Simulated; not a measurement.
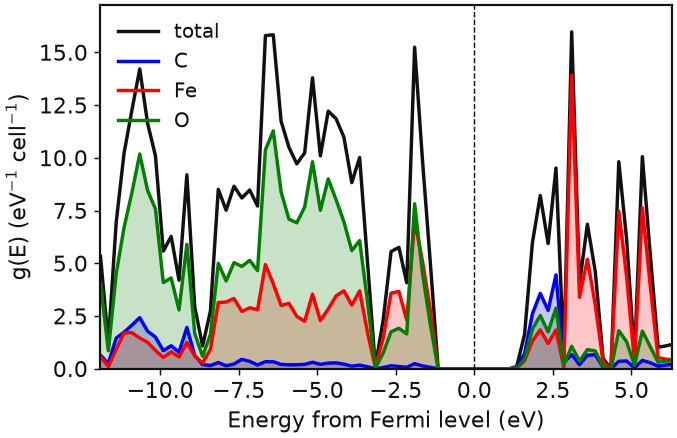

Density of states. Energies are counted from the Fermi level. The partial curves are projected on Löwdin-orthogonalised atomic shells.

This input was run:

```
crystal:
  lattice:
    - [2.21557519, -1.2791687, 8.64515715]
    - [-2.21557519, 1.27915856, 4.32257858]
    - [2.21557519, 3.83748582, 0.0]
  atoms:
    - { symbol: Fe, position: [0.0, 0.0, 0.0] }
    - { symbol: Fe, position: [0.5, 0.0, 0.5] }
    - { symbol: Fe, position: [0.0, 0.5, 0.5] }
    - { symbol: Fe, position: [0.5, 0.5, 0.0] }
    - { symbol: C, position: [0.25, 0.25, 0.0] }
    - { symbol: C, position: [0.75, 0.25, 0.5] }
    - { symbol: C, position: [0.25, 0.75, 0.5] }
    - { symbol: C, position: [0.75, 0.75, 0.0] }
    - { symbol: O, position: [0.3942, 0.9616, 0.1442] }
    - { symbol: O, position: [0.8942, 0.9616, 0.6442] }
    - { symbol: O, position: [0.1058, 0.5384, 0.1442] }
    - { symbol: O, position: [0.6058, 0.5384, 0.6442] }
    - { symbol: O, position: [0.25, 0.25, 0.7116] }
    - { symbol: O, position: [0.75, 0.25, 0.2116] }
    - { symbol: O, position: [0.1058, 0.0384, 0.3558] }
    - { symbol: O, position: [0.6058, 0.0384, 0.8558] }
    - { symbol: O, position: [0.3942, 0.4616, 0.3558] }
    - { symbol: O, position: [0.8942, 0.4616, 0.8558] }
    - { symbol: O, position: [0.25, 0.75, 0.7884] }
    - { symbol: O, position: [0.75, 0.75, 0.2884] }
  symmetry: { detect: false, time_reversal: true }
kpoints:
  mp_grid: { grid: [3, 5, 4], shift: [0.0, 0.5, 0.0] }
magnetization:
  spin_polarized: true
scf:
  occupations: { method: fermi_dirac, width: 0.0153 }
  lower_state_search: "off"
  max_iter: 200
hamiltonian:
  pseudopotentials: { kind: paw }
  xc: pbe
  hubbard:
    projectors: all-electron-ortho-atomic
    sites: [{ species: Fe, l: d, u_eff: 5.65 }]
basis:
  ecutwfc: 420
  fft_grid_basis: typed
output:
  forces: true
  stress: true
  eigenvalues: true
  bader: true
  populations: true
  elf: true
  write_potential: true
  volumetric_format: npy
  dos:
    e_range: [-12, 8]
    de: 0.05
    projected: { site_lists: { C: [C], Fe: [Fe], O: [O] } }
checkpoint:
  read: saved_state
```

Q: Metal or insulator, going by the density of states?

A: There is a gap; over the k points computed it is 2.58 eV.

Q: What is the character of the states on either side of the gap?

A: By projected weight, the top eV of the valence band is Fe (50 %) and O (50 %); the bottom eV of the conduction band is C (45 %), O (30 %) and Fe (25 %).

Gaps of Fe, Co and Ni magnets come out somewhat low on these PAW datasets. The run kept no symmetry, so the electronic state (orbital or magnetic order) can be less symmetric than the lattice. The atoms aren't at rest in this cell (largest force 2.0 eV/Å), so the relaxed material can differ. The cell is at 70 GPa in this functional.

Cost: the calculation behind this (20 atoms in its input) took 2.2 min of wall time on 4 threads (processor not recorded). The program was a development build.
